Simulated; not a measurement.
Consider PbF4 (model structure).

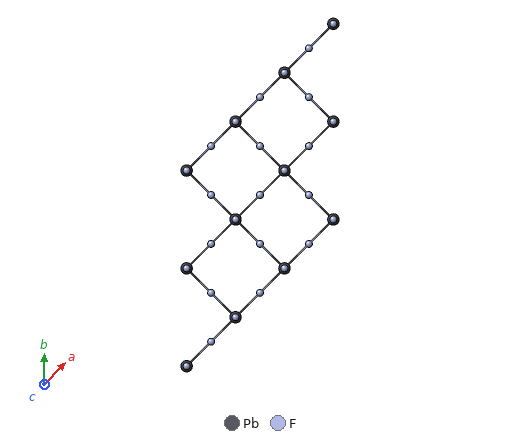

The structure (lead dark grey, fluorine light blue). 3×2×1 cells are drawn. Some periodic images of atoms are drawn too.

The cell holds 5 atoms: 1 Pb and 4 F. Its edges and angles: a = 4.385 Å, b = 6.202 Å, c = 18.960 Å, α = 90.0°, β = 90.0°, γ = 45.0°. All Sn replaced by Pb in a single layer of SnF4. Vacuum lies along c.

```xyz
5
Lattice="4.3853 0.0000 0.0000 4.3853 4.3853 0.0000 0.0000 0.0000 18.9600" Properties=species:S:1:pos:R:3
Pb    0.0000    0.0000    9.4800
F     4.3853    2.1926    9.4800
F     2.1926    0.0000    9.4800
F     0.0000    0.0000   11.4598
F     0.0000    0.0000    7.5002
```

Level of theory: DFT, PBE, plane-wave PAW, default files, scalar-relativistic, independent-particle optical response without local fields. Settings: response mesh 12×12×1, line width 0.15 eV, cutoff 420 eV, fixed occupations, geometry relaxed. Values taken over the cell's volume include its vacuum. Excitons and phonon-assisted transitions are missing, and so are local fields; PBE gaps are as a rule too small, which pulls the onset down and the polarisability up, while the missing spin-orbit coupling works the other way with such heavy atoms.

Question: What does the calculation give for the absorbance of the free sheet against photon energy?

Light drives vertical transitions, so the absorption sets in only above the least direct gap, 2.76 eV, apart from the broadening. Distinct peaks of the absorbance of the free sheet, E ∥ x or y stand at 6.15, 9.15, 9.85, 12.10 and 14.75 eV; the one at 9.15 eV is strongest. It passes 3 % of its top at 2.85 eV.

The absorbance of the free sheet, E ∥ x or y has structure finer than the step of the table below, so its rows give means over 1 eV, whole bins alone (the curve runs from 0 to 15 eV). Peaks (eV: height): 4.2: 2.38, 5.0: 2.93, 6.2: 4.54, 9.2: 5.75, 9.8: 4.58, 12.1: 3.44, 14.8: 3.25.

Table of absorbance of the free sheet, E ∥ x or y by photon energy; means over each step:

```
photon energy (eV)  absorbance of the free sheet, E ∥ x or y (%)
                 2                                             0
                 3                                         0.383
                 4                                          1.84
                 5                                          1.70
                 6                                          2.22
                 7                                         0.982
                 8                                        0.0328
                 9                                          2.86
                10                                          4.09
                11                                          2.67
                12                                          2.95
                13                                          2.37
                14                                          2.42
```

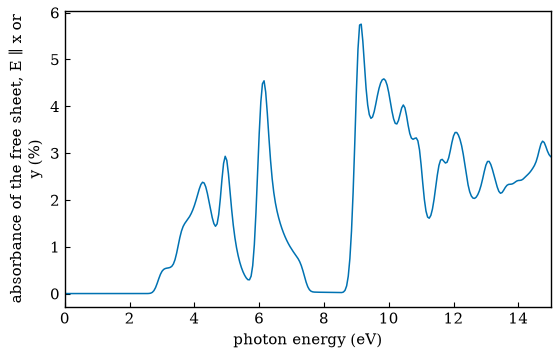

Absorbance of the free sheet, E ∥ x or y, plotted against photon energy.

Cost of the run (SCF and optical response, PBE, PbF4, 5 atoms, k-mesh 9×9×1, cutoff 420 eV, dense mesh 12×12×1): 35 s of wall time on 4 threads of Intel Xeon Platinum 8488C (Sapphire Rapids), shared host.

[Logs are printed without paths, hosts, clocks, repeated set-up lines and the standing remarks that a program may print on its own settings, such as how far it seeks lower states.]

[Hosts, paths, dates, database ids (printed as entryN), source tags and the programs' standing remarks are cut or masked in the printed files.]
